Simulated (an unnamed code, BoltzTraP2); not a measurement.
# MnCl2 (Scacchite): band edges, effective masses and transport, part 2 of 5

Wanted: the gap, valleys, effective masses and constant-relaxation-time transport of MnCl2 (Scacchite).

unnamed code; DFT PBEsol, scalar-relativistic, plane waves, PAW.

So far, gap on the ground-state mesh (eV): step 2 (a first look on a coarse mesh) 1.62.

The database entry behind the starting cell has ideal inner coordinates that were not refined, so it need not match the best structure at ambient conditions.

## (3) Rough relaxation

The start is far from rest, so a rough relaxation on the coarse mesh comes first.

File input.yaml:

```yaml
crystal:
  lattice:
    - [1.843, 1.064057, 5.823333]
    - [-1.843, 1.064057, 5.823333]
    - [0.0, -2.128113, 5.823333]
  atoms:
    - { symbol: Mn, position: [1.0, 0.0, 0.0], spin: 4.84 }
    - { symbol: Cl, position: [0.25, 0.25, 0.25], spin: 0.12 }
    - { symbol: Cl, position: [0.75, 0.75, 0.75], spin: 0.12 }
kpoints:
  mp_grid: { grid: [6, 6, 6] }
hamiltonian:
  xc: pbesol
scf:
  occupations: { method: gaussian, width: 0.1 }
output:
  forces: true
  stress: true
  eigenvalues: true
  populations: true
magnetization:
  spin_polarized: true
relax:
  adjacent_minimum: "off"
  f_tol: 0.05
  max_steps: 80
  cell: { stress_tol: 0.5 }
```

Started as:

```bash
$ dft run input.yaml --threads 2 --pin off --max-ram 5120MiB --backend cpu --events-out ev --progress --plain --runs-dir out
```

Numbers of over 12 decimals in the logs are rounded to 6 here.

The log of the run:

```text
[...]
Crystal: 3 atoms, lattice volume = 68.519 Å³
Basis set: ecut = 420 eV, 1333 PW (Γ), FFT grids on a1−a3, a2−a3, a3, exchange–correlation on 50×50×90 points (8 copies of the dense FFT grid, shifted against one another)
Bands: 22, of which v1, the nominal top of the filled ones, is band 15 counted from 1 (14 counted from 0)
Symmetry: 12 space group operations
[...]
k-points: 32 of 216
[...]
Starting moments: Σ|m| = 5.08 μB on 3 of 3 sites
[...]
SCF iter   1: F=—  HF=-5996.795469 eV  |F-HF|=—  |Δ(HF+E_count)|=         —  Δρ=7.91e-2 (↑7.65e-2 ↓7.91e-2)  dr2=2.24e1  dr2_m=8.35e-2  M=4.935 μB ∫|m|=4.935 μB  β_m=0.30  ethr=3.10e-3  ⟨swp⟩=5.6  Hψ=6239  notcnv=0
[...]
SCF iter  12: F=-5993.252582 eV  HF=-5993.252582 eV  |F-HF|=8.82e-11  |Δ(HF+E_count)|=   9.81e-9  Δρ=1.15e-6 (↑1.15e-6 ↓7.54e-7)  dr2=5.77e-10  dr2_m=4.35e-10  M=5.000 μB ∫|m|=5.000 μB  ethr=8.91e-11  ⟨swp⟩=8.1  Hψ=6851  notcnv=0
the search or the solves at the SCF's close seem to have found levels that the self-consistency loop had missed (the run counts 1). By its estimate they hold under 1e-12 electrons; where the run keeps them, the occupations were computed again with them
SCF 1 converged in 12 iterations: F = -5993.252582 eV  dr2 = 5.77e-10
[...]
relax step   1: F+E_penalty+E_count = -5993.25258162 eV  Δ(F+E_penalty+E_count) = +0.000e0 eV  max|allowed force component| = 7.048e-1 eV/Å  Δτ_max = 0.0000 Å  P = -3.332 GPa  Ω = 68.519 Å³  (12 SCF iters, dr2 threshold 1.00e-7 eV, accepted)
Crystal: 3 atoms, lattice volume = 71.080 Å³
Basis set: ecut = 420 eV, 1411 PW (Γ), FFT grids on a1−a3, a2−a3, a3, exchange–correlation on 50×50×90 points (8 copies of the dense FFT grid, shifted against one another)
[...]
Starting moments: Σ|m| = 5.08 μB on 3 of 3 sites; this step starts from the density that it was given
[...]
iter 1 solved again at ethr=3.76e-4 eV; its pass at ethr=3.10e-3 eV (dr2=1.09e-1 eV) is discarded
[...]
SCF iter   8: F=-5993.314185 eV  HF=-5993.314185 eV  |F-HF|=7.05e-10  |Δ(HF+E_count)|=   4.08e-8  Δρ=1.15e-6 (↑9.47e-7 ↓1.15e-6)  dr2=1.33e-9  dr2_m=5.07e-10  M=5.000 μB ∫|m|=5.000 μB  ethr=1.08e-10  ⟨swp⟩=3.3  Hψ=4624  notcnv=0
SCF 2 converged in 8 iterations: F = -5993.314185 eV  dr2 = 1.33e-9
relax step   2: F+E_penalty+E_count = -5993.31418518 eV  Δ(F+E_penalty+E_count) = -6.160e-2 eV  max|allowed force component| = 3.105e-1 eV/Å  Δτ_max = 0.1938 Å  P = +0.533 GPa  Ω = 71.080 Å³  energy of the carried Pulay correction = -2.650e-4 eV  (8 SCF iters, dr2 threshold 3.00e-7 eV, accepted)
Crystal: 3 atoms, lattice volume = 69.351 Å³
Basis set: ecut = 420 eV, 1369 PW (Γ), FFT grids on a1−a3, a2−a3, a3, exchange–correlation on 50×50×90 points (8 copies of the dense FFT grid, shifted against one another)
[...]
SCF iter   7: F=-5993.337530 eV  HF=-5993.337530 eV  |F-HF|=3.78e-8  |Δ(HF+E_count)|=   9.25e-7  Δρ=9.20e-6 (↑9.20e-6 ↓7.15e-6)  dr2=5.64e-8  dr2_m=3.00e-8  M=5.000 μB ∫|m|=5.000 μB  ethr=7.02e-10  ⟨swp⟩=2.7  Hψ=5030  notcnv=0
SCF 3 converged in 7 iterations: F = -5993.337530 eV  dr2 = 5.64e-8
relax step   3: F+E_penalty+E_count = -5993.33752974 eV  Δ(F+E_penalty+E_count) = -2.334e-2 eV  max|allowed force component| = 1.261e-2 eV/Å  Δτ_max = 0.0678 Å  P = -0.321 GPa  Ω = 69.351 Å³  energy of the carried Pulay correction = -8.719e-5 eV  (7 SCF iters, dr2 threshold 3.00e-7 eV, accepted)
[...]
relax step   4: F+E_penalty+E_count = -5993.34004937 eV  Δ(F+E_penalty+E_count) = -2.520e-3 eV  max|allowed force component| = 1.197e-2 eV/Å  Δτ_max = 0.0006 Å  P = -0.026 GPa  Ω = 69.024 Å³  energy of the carried Pulay correction = -5.300e-5 eV  (6 SCF iters, dr2 threshold 3.00e-7 eV, accepted)
[...]
SCF iter   5: F=-5993.340118 eV  HF=-5993.340118 eV  |F-HF|=2.83e-10  |Δ(HF+E_count)|=   3.11e-9  Δρ=6.73e-7 (↑4.52e-7 ↓6.73e-7)  dr2=4.76e-10  dr2_m=1.50e-10  M=5.000 μB ∫|m|=5.000 μB  ethr=2.33e-12  ⟨swp⟩=2.0  Hψ=4377  notcnv=0
SCF 5 converged in 5 iterations: F = -5993.340118 eV  dr2 = 4.76e-10
relax step   5: F+E_penalty+E_count = -5993.34011804 eV  Δ(F+E_penalty+E_count) = -6.867e-5 eV  max|allowed force component| = 1.204e-2 eV/Å  Δτ_max = 0.0000 Å  P = -0.024 GPa  Ω = 69.024 Å³  stress off target by 1.83e-1 GPa  SCF on the basis re-selected at this cell (its energy is not comparable with the rows above)  (5 SCF iters)
basis re-selected at this cell: Δ(F+E_penalty+E_count) = -6.867e-5 eV, ΔP = +0.002 GPa vs the last step (what re-selecting the basis moved, of the pressure what is left beyond the Pulay correction that the steps carried, after the strain that the cell walked since its last selection, with what the two solves' SCF thresholds leave and, on support functions, any second-order correction that the steps lacked; it is no m [...]
SCF converged after 5 iterations
Magnetization: 5.0000 μB (17.0000 up, 12.0000 down)
Absolute magnetization: 5.0000 μB (∫|ρ↑−ρ↓|, with the PAW one-centre terms)
[...]
Per-site moments (μB) at R_I (Å): [(4.333063, 1.035924), (0.122782, 1.035924), (0.122782, 1.035924)]
Free energy (F): -5993.340118 eV
[...]
Internal energy: -5993.340118 eV  (E = F + TS)
E sigma→0 (E₀):  -5993.340118 eV
Fermi energy:    5.595662 eV
[...]
--- Forces (eV/Å), atoms counted from 1 ---
  atom   1  Mn     0.00000000    -0.00000000    -0.00000000
  atom   2  Cl     0.00000000     0.00000000     0.01203606
  atom   3  Cl     0.00000000    -0.00000000    -0.01203606
  max |Σ_I F_I| component: 0.00e0 eV/Å
--- Stress (GPa, compression-positive) ---
       -0.126964       0.000000       0.000000
        0.000000      -0.126964       0.000000
        0.000000       0.000000       0.182568
  P = ⅓ Tr σ = -0.0238 GPa (-0.238 kbar)
--- Band table (eV; the first three rows and the last of 64) ---
  k-point 0 ↑: bands = [... 11 lower, 2.6742, 2.6742, 2.8062, 3.1193, 4.8325, 4.8325, 8.1404, 9.7293, ... 3 higher]
  k-point 1 ↑: bands = [... 11 lower, 2.6504, 2.8480, 3.1150, 3.3122, 4.4827, 4.7246, 9.1320, 10.6871, ... 3 higher]
  k-point 2 ↑: bands = [... 11 lower, 1.9504, 2.7795, 3.1162, 3.2898, 4.4481, 4.6810, 10.0700, 10.9295, ... 3 higher]
  k-point 31 ↓: bands = [... 11 lower, 2.7271, 6.7356, 6.7356, 6.9943, 7.9654, 7.9654, 10.2906, 10.3700, ... 3 higher]
--- Relaxed structure (4 steps of the walk, 4 accepted, 1 SCFs on fresh bases) ---
  F+E_penalty+E_count = -5993.34011804 eV   max|allowed force component| = 1.204e-2 eV/Å   (the final SCF, on the basis selected at the relaxed cell)
  cell:  # Å, volume = 69.0238 Å³
    - [1.822149, 1.052018, 6.001234]
    - [-1.822149, 1.052018, 6.001234]
    - [0, -2.104036, 6.001234]
  atoms:
    - { symbol: Mn, position: [1.000000, -5.551115123125783e-17, 0.0] }
    - { symbol: Cl, position: [0.257179, 0.257179, 0.257179] }
    - { symbol: Cl, position: [0.742821, 0.742821, 0.742821] }
--- Löwdin populations: 3 sites ---
  site symbol       q [e]    m [muB]
     0     Mn     13.8812     4.6234
     1     Cl      7.4814     0.1705
     2     Cl      7.4814     0.1705
  spilling = 0.005379 (of n_electrons = 29.000000)
```

The job ended after 13 s (2 threads of Arm Neoverse V2, shared host; peak memory 0.39 GiB; 25 s of CPU time).

The steps of the relaxation:

```
step  energy less that of the first step (eV)  largest force component (eV/Å)  pressure (GPa)  volume (Å³)
   1                                   0.0000                          0.7048           -3.33        68.52
   2                                  -0.0616                          0.3105            0.53        71.08
   3                                  -0.0849                          0.0126           -0.32        69.35
   4                                  -0.0875                          0.0120           -0.03        69.02
  5*                                  -0.0875                          0.0120           -0.02        69.02
```

Relaxation steps marked * repeat the geometry before them on a plane-wave basis chosen anew for their cell, so energy and pressure can jump there.

Forces are held to the 12 operations that the run works with; a distortion that breaks them can't arise in this run.

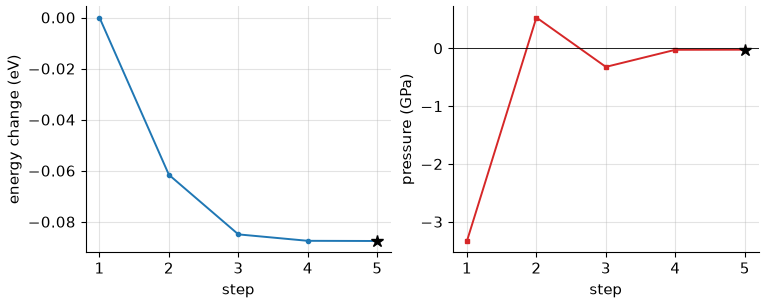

Energy and pressure along the relaxation. Stars mark steps on a basis chosen anew.

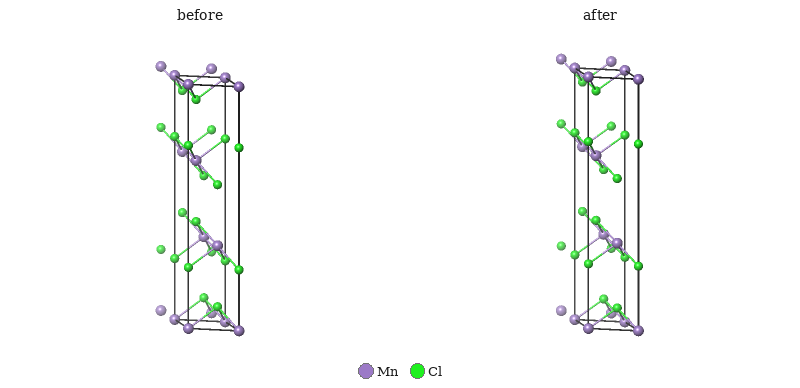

The structure before and after the relaxation, drawn at the same scale. Bonds to atoms that aren't drawn are left out.

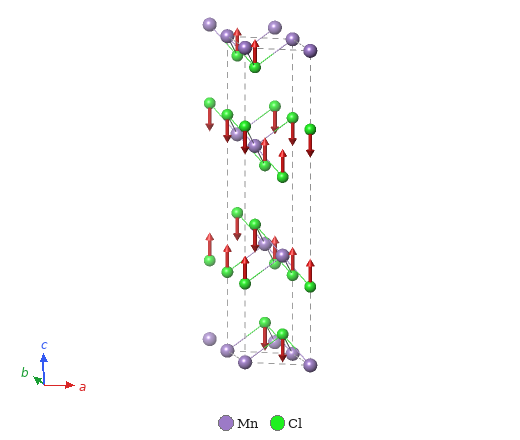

Displacements in the relaxation, exaggerated, measured against the changing cell; the longest in the cell stands for 0.13 Å. Bonds to atoms that aren't drawn are left out. 1×2×1 conventional cells are drawn. Some periodic images of atoms are drawn too.

```
conventional cell, symmetrised  before   after  change
                         a (Å)   3.686   3.644  -1.1 %
                         b (Å)   3.686   3.644  -1.1 %
                         c (Å)  17.470  18.004  +3.1 %
              volume (Å³/atom)   22.84   23.01  +0.7 %
```

The atoms that moved most (Å, as changes of fractional coordinates times the final cell):

```
atom     dx     dy      dz  length
 Cl3  0.000  0.000  -0.129   0.129
 Cl2  0.000  0.000   0.129   0.129
```

The relaxed structure:

```xyz
3
Lattice="1.8221 1.0520 6.0012 -1.8221 1.0520 6.0012 0.0000 -2.1040 6.0012" Properties=species:S:1:pos:R:3 pbc="T T T"
Mn    1.8221    1.0520    6.0012
Cl    0.0000    0.0000    4.6302
Cl    0.0000    0.0000   13.3735
```

Numbers from this step:

- free energy: -5993.3401 eV
- site moments: 4.333, 0.1228, 0.1228 μB
- pressure: -0.02379 GPa
- energy per atom: -1997.7800 eV
- volume per atom: 23.01 Å³
- gap by spin: 3.268, 3.350 eV
- VBM k: -0.5, -0.5, -0.5
- gap on the ground-state mesh: 1.446 eV
- direct gap on the ground-state mesh: 1.502 eV

Site moment by atom:

```
atom  site moment (μB)
 Mn1              4.33
 Cl2              0.12
 Cl3              0.12
```

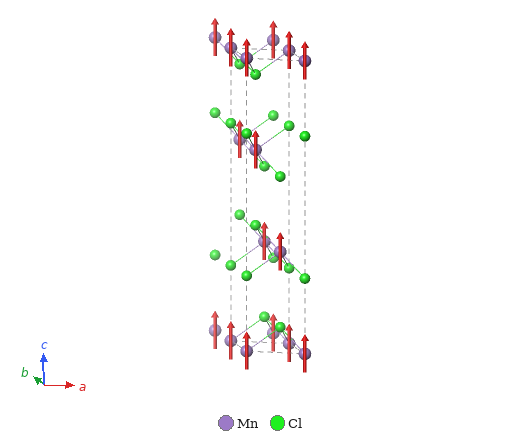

Site moment as arrows, the longest 4.33 μB. Up and down stand for the sign. Arrows give size and sign along the axis of quantisation, drawn up and down the page. Bonds to atoms that aren't drawn are left out. 1×2×1 conventional cells are drawn. Some periodic images of atoms are drawn too.

[end of part 2 of 5]

[Launcher and loader lines and one remark on files are left out of these logs.]

[Logs are printed without paths, hosts, clocks, repeated set-up lines and the standing remarks that a program may print on its own settings, such as how far it seeks lower states.]

[Hosts, paths, dates, database ids (printed as entryN), source tags and the programs' standing remarks are cut or masked in the printed files.]
